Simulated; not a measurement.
# H_F in LiF: formation energy and charge states

H on an F site (H_F) in LiF (Fm3̄m), in a supercell of 54 atoms, by HSE06. Formation energies are given with chemical potentials of the pure elements. For F that is the F-rich limit. Other conditions shift all charge states alike, by an amount that depends on the compounds of H too. The solid line is the lowest formation energy, dotted lines continue each charge state, and the slope is the charge.

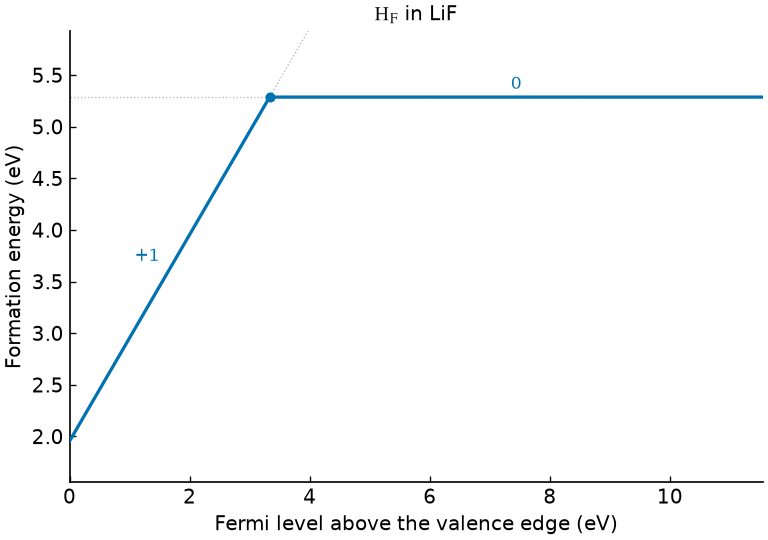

## Questions

1. Which charge state is the lowest with the Fermi level 4.6 eV above the valence edge, and what does the defect cost there?
2. Where is the level ε(+1/0)?
3. Does it act as a donor or an acceptor when the Fermi level is in the middle of the gap?

## Answers

1. 0, at 5.29 eV.
2. 3.33 eV above the valence edge, which is 8.22 eV below the conduction edge.
3. Neither: it is neutral there.

Charge states from +1 to −1 were run. In charge state −1 carriers would sit in a band of the host, so it is left out. The corrections for finite cell size reach 0.17 eV. The gap is 11.55 eV in HSE06; for gaps this wide it too falls short as a rule. The chemical potential of H is that of the pure element; where a compound with the host's elements holds it more firmly, the true limit is lower, which raises all these energies alike and leaves the levels alone.

Unless a measurement is named, the values are calculated.

Wall times in the study that this comes from, which may hold more runs than are used here, all on 4 threads of Arm Neoverse V1, shared host:

| run | level | formula | atoms | charge | k-mesh | cutoff | runs | wall time |
| --- | --- | --- | --- | --- | --- | --- | --- | --- |
| relaxation of atoms, from a saved state | HSE06, spin-polarised | Li27HF26 | 54 | -1 | 1×1×1 | 420 eV | 1 | 2.5 min |
| relaxation of atoms, from a saved state | HSE06 | Li27HF26 | 54 | 0 | 1×1×1 | 420 eV | 1 | 28 s |
| relaxation of atoms, from a saved state | HSE06, spin-polarised | Li27HF26 | 54 | +1 | 1×1×1 | 420 eV | 1 | 2.4 min |
| SCF and fields at the nuclei, from a saved state | HSE06, spin-polarised | Li27HF26 | 54 | -1 | 1×1×1 | 420 eV | 1 | 56 s |
| SCF, from a saved state | HSE06 | Li27HF26 | 54 | 0 | 1×1×1 | 420 eV | 2 | 22 to 67 s each |
| SCF and fields at the nuclei, from a saved state | HSE06, spin-polarised | Li27HF26 | 54 | +1 | 1×1×1 | 420 eV | 1 | 52 s |
| SCF and bands | HSE06 | LiF | 2 | 0 | 3×3×3 | 420 eV | 2 | 8.8 s to 2.4 min each |
| SCF, from a saved state | HSE06, spin-polarised | Li27HF26 | 54 | -1 | 1×1×1 | 420 eV | 1 | 2.7 min |
| SCF, from a saved state | HSE06, spin-polarised | Li27HF26 | 54 | +1 | 1×1×1 | 420 eV | 1 | 2.6 min |
| place-levels (post-processing) | HSE06 | Li27HF26 | 54 | 0 | – | – | 1 | 0.19 s |

Each time is that of one step. Some steps read the files of earlier runs, which need not all be listed here.
